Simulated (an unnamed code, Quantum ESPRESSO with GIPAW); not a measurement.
## Shieldings and field gradients in NaBH4

What would the 11B NMR spectrum of NaBH4 look like, and which site gives which line?

Main program and level: Quantum ESPRESSO with GIPAW 8.0dev (patched build); DFT, PBEsol, plane-wave PAW (pslibrary 1.0.0 recipes), scalar-relativistic, GIPAW; a patched development version of the program.

## Step 1: The starting structure

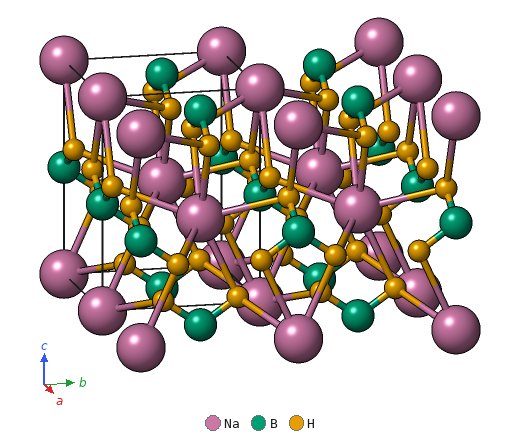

The cell as given, slightly off an axis (sodium pink, boron teal, hydrogen orange). 2×2×1 cells are drawn. Some periodic images of atoms are drawn too.

The cell is a computed entry of the Materials Project; it need not be the form that is stable at ambient conditions.

This structure had its atoms relaxed beforehand (DFT, PBEsol, plane-wave PAW, default files (PAW set soft_2), scalar-relativistic, the unnamed code), starting from the database entry, since shieldings follow bond lengths closely.

## Step 2: Ground state

First the ground state. The response equations take the occupied wavefunctions as exact, so conv_thr is set much tighter than for an energy. No empty states are asked for: the response is solved without them. The mesh has a spacing of 0.37 Å⁻¹ at most. The PAW files were made with ld1.x from the pslibrary 1.0.0 recipes, with GIPAW reconstruction switched on.

The input, run_scf.py:

```python
from ase import Atoms
from ase.calculators.espresso import Espresso, EspressoProfile

atoms = Atoms(
    ['Na', 'Na', 'B', 'B', 'H', 'H', 'H', 'H', 'H', 'H', 'H', 'H'],
    cell=[
        [4.27632389, 0.00000000, 0.00000000],
        [0.00000000, 4.27632389, 0.00000000],
        [0.00000000, 0.00000000, 5.79882743],
    ],
    scaled_positions=[
        [-0.00000000, -0.00000000, 0.00000000],
        [0.50000000, 0.50000000, 0.50000000],
        [-0.00000000, -0.00000000, 0.50000000],
        [0.50000000, 0.50000000, 0.00000000],
        [0.50509517, 0.73568820, 0.12144990],
        [0.73568820, 0.49490483, 0.87855010],
        [0.76431180, 0.99490483, 0.62144990],
        [0.26431180, 0.50509517, 0.87855010],
        [0.49490483, 0.26431180, 0.12144990],
        [0.23568820, 0.00509517, 0.62144990],
        [0.00509517, 0.76431180, 0.37855010],
        [0.99490483, 0.23568820, 0.37855010],
    ],
    pbc=True,
)
atoms.calc = Espresso(
    profile=EspressoProfile(command='mpirun -np 4 pw.x -nk 4', pseudo_dir='./'),
    pseudopotentials={
        'Na': 'Na.pbesol-spn-kjpaw_psl.1.0.0-gipaw.UPF',
        'B': 'B.pbesol-n-kjpaw_psl.1.0.0-gipaw.UPF',
        'H': 'H.pbesol-kjpaw_psl.1.0.0-gipaw.UPF',
    },
    input_data={
        'control': {'calculation': 'scf', 'prefix': 'x', 'outdir': './tmp/'},
        'system': {'ecutwfc': 75, 'ecutrho': 450, 'nbnd': 16},
        'electrons': {'conv_thr': 1.0e-10, 'mixing_beta': 0.7, 'electron_maxstep': 100},
    },
    kpts=(4, 4, 3),
    koffset=(1, 1, 1),
)
print('energy', atoms.get_potential_energy(), 'eV')
```

ASE writes espresso.pwi from it and starts pw.x, whose log goes to espresso.pwo.

The input, espresso.pwi:

```
&CONTROL
   calculation      = 'scf'
   outdir           = './tmp/'
   prefix           = 'x'
   pseudo_dir       = './'
/
&SYSTEM
   nbnd             = 16
   ecutwfc          = 75
   ecutrho          = 450
   ntyp             = 3
   nat              = 12
   ibrav            = 0
/
&ELECTRONS
   electron_maxstep = 100
   conv_thr         = 1e-10
   mixing_beta      = 0.7
/
&IONS
/
&CELL
/
&FCP
/
&RISM
/
ATOMIC_SPECIES
Na 22.98976928 Na.pbesol-spn-kjpaw_psl.1.0.0-gipaw.UPF
B 10.81 B.pbesol-n-kjpaw_psl.1.0.0-gipaw.UPF
H 1.008 H.pbesol-kjpaw_psl.1.0.0-gipaw.UPF

K_POINTS automatic
4 4 3  1 1 1

CELL_PARAMETERS angstrom
4.27632389000000 0.00000000000000 0.00000000000000
0.00000000000000 4.27632389000000 0.00000000000000
0.00000000000000 0.00000000000000 5.79882743000000

ATOMIC_POSITIONS angstrom
Na 0.0000000000 0.0000000000 0.0000000000  
Na 2.1381619450 2.1381619450 2.8994137150  
B 0.0000000000 0.0000000000 2.8994137150  
B 2.1381619450 2.1381619450 0.0000000000  
H 2.1599505422 3.1460410253 0.7042670115  
H 3.1460410253 2.1163733478 5.0945604185  
H 3.2684448097 4.2545352928 3.6036807265  
H 1.1302828647 2.1599505422 5.0945604185  
H 2.1163733478 1.1302828647 0.7042670115  
H 1.0078790803 0.0217885972 3.6036807265  
H 0.0217885972 3.2684448097 2.1951467035  
H 4.2545352928 1.0078790803 2.1951467035
```

Run with:

```console
$ python run_scf.py
```

The program printed:

```text
Warning: card &CELL ignored
Warning: card &FCP ignored
Warning: card &RISM ignored

     using ibrav=0 with symmetry is DISCOURAGED, use correct ibrav instead

     bravais-lattice index     =            0
     lattice parameter (alat)  =       8.0811  a.u.
     unit-cell volume          =     715.6126 (a.u.)^3
     number of atoms/cell      =           12
     number of atomic types    =            3
     number of electrons       =        32.00
     number of Kohn-Sham states=           16
     kinetic-energy cutoff     =      75.0000  Ry
     charge density cutoff     =     450.0000  Ry
     scf convergence threshold =      1.0E-10
     mixing beta               =       0.7000
     number of iterations used =            8  plain     mixing
     Exchange-correlation= SLA-PW-PSX-PSC
                           (   1   4  10   8   0   0   0)
[...]
Na                9.00    22.98977     Na( 1.00)
     B                 3.00    10.81000     B ( 1.00)
     H                 1.00     1.00800     H ( 1.00)

      8 Sym. Ops. (no inversion) found ( 4 have fractional translation)
[...]
number of k points=     6
[...]
Dense  grid:   115281 G-vectors     FFT dimensions: (  60,  60,  80)

     Smooth grid:    62881 G-vectors     FFT dimensions: (  48,  48,  64)

     Initial potential from superposition of free atoms

     starting charge      31.9865, renormalised to      32.0000
     Starting wfcs are   26 randomized atomic wfcs

     Self-consistent Calculation

     iteration #  1     ecut=    75.00 Ry     beta= 0.70
     Davidson diagonalization with overlap
     ethr =  1.00E-02,  avg # of iterations =  2.0

     total energy              =    -248.64705596 Ry
     estimated scf accuracy    <       0.80940095 Ry

     iteration #  2     ecut=    75.00 Ry     beta= 0.70
     Davidson diagonalization with overlap
     ethr =  2.53E-03,  avg # of iterations =  2.0

     total energy              =    -248.79565060 Ry
     estimated scf accuracy    <       0.06045755 Ry

     iteration #  3     ecut=    75.00 Ry     beta= 0.70
     Davidson diagonalization with overlap
     ethr =  1.89E-04,  avg # of iterations =  3.7

     total energy              =    -248.80713573 Ry
     estimated scf accuracy    <       0.00380739 Ry

[...]
total energy              =    -248.80898575 Ry
[...]
iteration # 17     ecut=    75.00 Ry     beta= 0.70
     Davidson diagonalization with overlap
     ethr =  6.85E-13,  avg # of iterations =  5.0

     total energy              =    -248.80898575 Ry
     estimated scf accuracy    <          2.2E-10 Ry

     iteration # 18     ecut=    75.00 Ry     beta= 0.70
     Davidson diagonalization with overlap
     ethr =  6.85E-13,  avg # of iterations =  2.2

     End of self-consistent calculation
     [one-electron energies left out]

!    total energy              =    -248.80898575 Ry
     total all-electron energy =      -756.582567 Ry
     estimated scf accuracy    <          1.1E-11 Ry

     The total energy is the sum of the following terms:
     one-electron contribution =    -164.73227214 Ry
     hartree contribution      =      91.10959501 Ry
     xc contribution           =     -40.25794536 Ry
     ewald contribution        =     -96.46340266 Ry
     one-center paw contrib.   =     -38.46496061 Ry

     convergence has been achieved in  18 iterations
[...]
JOB DONE.
```

The job ended after 15 s (4 MPI ranks of Intel Xeon Platinum 8488C (Sapphire Rapids), shared host; peak memory 0.6 GiB; 58 s of CPU time).

It converged in 18 cycles to an estimated accuracy of 1e-11 Ry, on 6 irreducible k-points.

## Step 3: Shieldings

The job finds the current that a weak uniform field induces (applied as a long wave, q_gipaw) and the field that this current makes at each nucleus. On atoms with p or d valence electrons much of the paramagnetic part arises close to the nucleus, where the PAW partial waves rebuild the true states. pawproj makes the reconstruction use the PAW data sets' own projectors.

The input, nmr.in:

```
&inputgipaw
  job = 'nmr'
  prefix = 'x'
  tmp_dir = './tmp/'
  restart_mode = 'from_scratch'
  verbosity = 'low'
  q_gipaw = 0.01
  spline_ps = .true.
  conv_threshold = 1.0d-14
  use_nmr_macroscopic_shape = .false.
  pawproj(1) = .true.
  pawproj(2) = .true.
  pawproj(3) = .true.
/
```

Run with:

```console
$ mpirun -np 4 gipaw.x -in nmr.in > nmr.out
```

The program printed:

```text
[banner, memory and clock lines left out]
[a note of our patched build left out]

     Parallelizing q-star over 1 images

     IMPORTANT: XC functional enforced from input :
     Exchange-correlation= PBESOL
                           (   1   4  10   8   0   0   0)
     Any further DFT definition will be discarded
     Please, verify this is what you really want

[...]
projs nearly linearly dependent: l=0  n1,n2= 1, 2  s=  0.99970544
[...]
alpha_pv=     97.6125 eV

     spline_ps is .false., expect some extrapolation errors

     q-space interpolation up to    90.00 Rydberg

     GIPAW job: nmr
     NMR macroscopic correction: no
[...]
Computing the magnetic susceptibility     isolve=0    ethr=  0.1000E-13
     Starting from scratch
     k-point #    1 of     6      pool #  1    cpu time:       1.3
[...]
End of magnetic susceptibility calculation

     f-sum rule (1st term):
           -26.5121          0.0000          0.0000
             0.0000        -26.5121          0.0000
             0.0000          0.0000        -26.5301

     f-sum rule (2nd term):
            -0.7656          0.0000          0.0000
             0.0000         -0.7656          0.0000
             0.0000          0.0000         -0.7703

     f-sum rule (should be   -27.2971):
           -27.2776          0.0000          0.0000
             0.0000        -27.2776          0.0000
             0.0000          0.0000        -27.3005

[... susceptibilities left out ...]
     Contributions to the NMR chemical shifts: -------------------------------

     Macroscopic shape contribution in ppm:                    0.00
             0.0000          0.0000          0.0000
             0.0000          0.0000          0.0000
             0.0000          0.0000          0.0000

     Core contribution in ppm:

     Atom  1  Na  pos: (  0.000000  0.000000  0.000000)  core sigma:         376.66
     Atom  2  Na  pos: (  0.500000  0.500000  0.678015)  core sigma:         376.66
     Atom  3  B   pos: (  0.000000  0.000000  0.678015)  core sigma:         164.77
     Atom  4  B   pos: (  0.500000  0.500000  0.000000)  core sigma:         164.77
     Atom  5  H   pos: (  0.505095  0.735688  0.164690)  core sigma:           0.00
     Atom  6  H   pos: (  0.735688  0.494905  1.191341)  core sigma:           0.00
     Atom  7  H   pos: (  0.764312  0.994905  0.842705)  core sigma:           0.00
     Atom  8  H   pos: (  0.264312  0.505095  1.191341)  core sigma:           0.00
     Atom  9  H   pos: (  0.494905  0.264312  0.164690)  core sigma:           0.00
     Atom 10  H   pos: (  0.235688  0.005095  0.842705)  core sigma:           0.00
     Atom 11  H   pos: (  0.005095  0.764312  0.513326)  core sigma:           0.00
     Atom 12  H   pos: (  0.994905  0.235688  0.513326)  core sigma:           0.00

     Bare contribution in ppm:

     Atom  1  Na  pos: (  0.000000  0.000000  0.000000)  bare sigma:         127.79
[...]
Atom  2  Na  pos: (  0.500000  0.500000  0.678015)  bare sigma:         127.79
[...]
Atom  3  B   pos: (  0.000000  0.000000  0.678015)  bare sigma:          -7.96
[...]
Atom  4  B   pos: (  0.500000  0.500000  0.000000)  bare sigma:          -7.96
[...]
Atom  5  H   pos: (  0.505095  0.735688  0.164690)  bare sigma:          22.73
[...]
Atom  6  H   pos: (  0.735688  0.494905  1.191341)  bare sigma:          22.73
[...]
Atom  7  H   pos: (  0.764312  0.994905  0.842705)  bare sigma:          22.73
[...]
Atom  8  H   pos: (  0.264312  0.505095  1.191341)  bare sigma:          22.73
[...]
Atom  9  H   pos: (  0.494905  0.264312  0.164690)  bare sigma:          22.73
[...]
Atom 10  H   pos: (  0.235688  0.005095  0.842705)  bare sigma:          22.73
[...]
Atom 11  H   pos: (  0.005095  0.764312  0.513326)  bare sigma:          22.73
[...]
Atom 12  H   pos: (  0.994905  0.235688  0.513326)  bare sigma:          22.73
[...]
Diamagnetic contribution in ppm:

     Atom  1  Na  pos: (  0.000000  0.000000  0.000000)  dia sigma:         108.17
[...]
Atom  2  Na  pos: (  0.500000  0.500000  0.678015)  dia sigma:         108.17
[...]
Atom  3  B   pos: (  0.000000  0.000000  0.678015)  dia sigma:           3.30
[...]
Atom  4  B   pos: (  0.500000  0.500000  0.000000)  dia sigma:           3.30
[...]
Atom  5  H   pos: (  0.505095  0.735688  0.164690)  dia sigma:           1.05
[...]
Atom  6  H   pos: (  0.735688  0.494905  1.191341)  dia sigma:           1.05
[...]
Atom  7  H   pos: (  0.764312  0.994905  0.842705)  dia sigma:           1.05
[...]
Atom  8  H   pos: (  0.264312  0.505095  1.191341)  dia sigma:           1.05
[...]
Atom  9  H   pos: (  0.494905  0.264312  0.164690)  dia sigma:           1.05
[...]
Atom 10  H   pos: (  0.235688  0.005095  0.842705)  dia sigma:           1.05
[...]
Atom 11  H   pos: (  0.005095  0.764312  0.513326)  dia sigma:           1.05
[...]
Atom 12  H   pos: (  0.994905  0.235688  0.513326)  dia sigma:           1.05
[...]
Paramagnetic contribution in ppm:

     Atom  1  Na  pos: (  0.000000  0.000000  0.000000)  para sigma:         603.19
[...]
Atom  2  Na  pos: (  0.500000  0.500000  0.678015)  para sigma:         603.19
[...]
Atom  3  B   pos: (  0.000000  0.000000  0.678015)  para sigma:         -21.45
[...]
Atom  4  B   pos: (  0.500000  0.500000  0.000000)  para sigma:         -21.45
[...]
Atom  5  H   pos: (  0.505095  0.735688  0.164690)  para sigma:           0.00
[...]
Atom  6  H   pos: (  0.735688  0.494905  1.191341)  para sigma:           0.00
[...]
Atom  7  H   pos: (  0.764312  0.994905  0.842705)  para sigma:           0.00
[...]
Atom  8  H   pos: (  0.264312  0.505095  1.191341)  para sigma:           0.00
[...]
Atom  9  H   pos: (  0.494905  0.264312  0.164690)  para sigma:           0.00
[...]
Atom 10  H   pos: (  0.235688  0.005095  0.842705)  para sigma:           0.00
[...]
Atom 11  H   pos: (  0.005095  0.764312  0.513326)  para sigma:           0.00
[...]
Atom 12  H   pos: (  0.994905  0.235688  0.513326)  para sigma:           0.00
[...]
Paramagnetic US occ-occ contribution in ppm:

     Atom  1  Na  pos: (  0.000000  0.000000  0.000000)  para_oo sigma:          -1.75
[...]
Atom  2  Na  pos: (  0.500000  0.500000  0.678015)  para_oo sigma:          -1.75
[...]
Atom  3  B   pos: (  0.000000  0.000000  0.678015)  para_oo sigma:          -0.02
[...]
Atom  4  B   pos: (  0.500000  0.500000  0.000000)  para_oo sigma:          -0.02
[...]
Atom  5  H   pos: (  0.505095  0.735688  0.164690)  para_oo sigma:           0.00
[...]
Atom  6  H   pos: (  0.735688  0.494905  1.191341)  para_oo sigma:           0.00
[...]
Atom  7  H   pos: (  0.764312  0.994905  0.842705)  para_oo sigma:           0.00
[...]
Atom  8  H   pos: (  0.264312  0.505095  1.191341)  para_oo sigma:           0.00
[...]
Atom  9  H   pos: (  0.494905  0.264312  0.164690)  para_oo sigma:           0.00
[...]
Atom 10  H   pos: (  0.235688  0.005095  0.842705)  para_oo sigma:           0.00
[...]
Atom 11  H   pos: (  0.005095  0.764312  0.513326)  para_oo sigma:           0.00
[...]
Atom 12  H   pos: (  0.994905  0.235688  0.513326)  para_oo sigma:           0.00
[...]
Paramagnetic US L_R Q_R contribution in ppm:

     Atom  1  Na  pos: (  0.000000  0.000000  0.000000)  para_lq sigma:        -659.03
[...]
Atom  2  Na  pos: (  0.500000  0.500000  0.678015)  para_lq sigma:        -659.03
[...]
Atom  3  B   pos: (  0.000000  0.000000  0.678015)  para_lq sigma:          -2.86
[...]
Atom  4  B   pos: (  0.500000  0.500000  0.000000)  para_lq sigma:          -2.86
[...]
Atom  5  H   pos: (  0.505095  0.735688  0.164690)  para_lq sigma:           0.00
[...]
Atom  6  H   pos: (  0.735688  0.494905  1.191341)  para_lq sigma:           0.00
[...]
Atom  7  H   pos: (  0.764312  0.994905  0.842705)  para_lq sigma:           0.00
[...]
Atom  8  H   pos: (  0.264312  0.505095  1.191341)  para_lq sigma:           0.00
[...]
Atom  9  H   pos: (  0.494905  0.264312  0.164690)  para_lq sigma:           0.00
[...]
Atom 10  H   pos: (  0.235688  0.005095  0.842705)  para_lq sigma:           0.00
[...]
Atom 11  H   pos: (  0.005095  0.764312  0.513326)  para_lq sigma:           0.00
[...]
Atom 12  H   pos: (  0.994905  0.235688  0.513326)  para_lq sigma:           0.00
[...]
Total NMR chemical shifts in ppm: ---------------------------------------
     (adopting the Simpson convention for anisotropy and asymmetry)-----------

     Atom  1  Na  pos: (  0.000000  0.000000  0.000000)  Total sigma:         555.04
           550.3084         -0.0152          0.0000
             0.0152        550.3084          0.0000
            -0.0000          0.0000        564.4952

     Na      1    anisotropy:     14.19    eta:    0.0000
[...]
Atom  2  Na  pos: (  0.500000  0.500000  0.678015)  Total sigma:         555.04
[... its tensor is left out ...]
     Atom  3  B   pos: (  0.000000  0.000000  0.678015)  Total sigma:         135.78
           135.8966          0.0273         -0.0000
            -0.0273        135.8966         -0.0000
            -0.0000         -0.0000        135.5329

     B       3    anisotropy:     -0.36    eta:    0.0000
[...]
Atom  4  B   pos: (  0.500000  0.500000  0.000000)  Total sigma:         135.78
[... its tensor is left out ...]
     Atom  5  H   pos: (  0.505095  0.735688  0.164690)  Total sigma:          23.78
            23.1873          0.0355          0.0248
             0.0524         24.6219          0.5664
             0.0053          1.1465         23.5227

     H       5    anisotropy:      1.97    eta:    0.1009
[...]
Atom  6  H   pos: (  0.735688  0.494905  1.191341)  Total sigma:          23.78
[... its tensor is left out ...]
     Atom  7  H   pos: (  0.764312  0.994905  0.842705)  Total sigma:          23.78
[... its tensor is left out ...]
     Atom  8  H   pos: (  0.264312  0.505095  1.191341)  Total sigma:          23.78
[... its tensor is left out ...]
     Atom  9  H   pos: (  0.494905  0.264312  0.164690)  Total sigma:          23.78
[... its tensor is left out ...]
     Atom 10  H   pos: (  0.235688  0.005095  0.842705)  Total sigma:          23.78
[... its tensor is left out ...]
     Atom 11  H   pos: (  0.005095  0.764312  0.513326)  Total sigma:          23.78
[... its tensor is left out ...]
     Atom 12  H   pos: (  0.994905  0.235688  0.513326)  Total sigma:          23.78
[... its tensor is left out ...]
```

Wall time 75 s (4 MPI ranks); peak memory 0.46 GiB.

The f-sum rule is met to 0.020 of 27.3 (0.07 %). Converged shieldings require that this miss be small, but a small miss does not prove them.

From the symmetric part of each tensor, with principal values σ11 ≤ σ22 ≤ σ33: σ_iso is their mean, the span is σ33 − σ11 and the skew 3(σ_iso − σ22)/span. (gipaw.x prints an anisotropy in another convention.)

| site | atom no. | atoms in cell | σ_iso (ppm) | span (ppm) | skew |
| --- | --- | --- | --- | --- | --- |
| Na | 1 | 2 | 555.0 | 14.2 | 1.00 |
| B | 3 | 2 | 135.8 | 0.4 | -1.00 |
| H | 5 | 8 | 23.78 | 2.04 | 0.87 |

The macroscopic shape term is switched off. For a spherical sample the valence susceptibility of this run would add about 6 ppm to every site, a rough estimate, since the susceptibility converges slowly and lacks part of the PAW terms. Differences within the crystal don't depend on it, but shieldings of different compounds can't be compared to better than a few ppm without it.

An axis of order three or more runs through Na and B, so two principal values coincide and the skew is ±1. In this run the largest span is that of Na (site symmetry -4), with principal values 550.3, 550.3 and 564.5 ppm.

How the isotropic values are made up (ppm). The core part is that of the free atom's core; bare is the current of the smooth valence states; the last two are what the PAW spheres add to the diamagnetic and the paramagnetic current:

| site | core | bare | reconstruction, dia | reconstruction, para |
| --- | --- | --- | --- | --- |
| Na | 376.7 | 127.8 | 108.2 | -57.6 |
| B | 164.8 | -8.0 | 3.3 | -24.3 |
| H | 0.0 | 22.7 | 1.0 | 0.0 |

(Continued in part 2 of 2.)

[Banner, clock, file and message-heading lines were taken out of the pw.x and gipaw.x logs.]

[Logs are printed without paths, hosts, clocks, repeated set-up lines and the standing remarks that a program may print on its own settings, such as how far it seeks lower states.]

[Hosts, paths, dates, database ids (printed as entryN), source tags and the programs' standing remarks are cut or masked in the printed files.]

[Where no reference line passes its bar on scatter, no shift is given, so a measured shift of this compound may stand uncompared.]
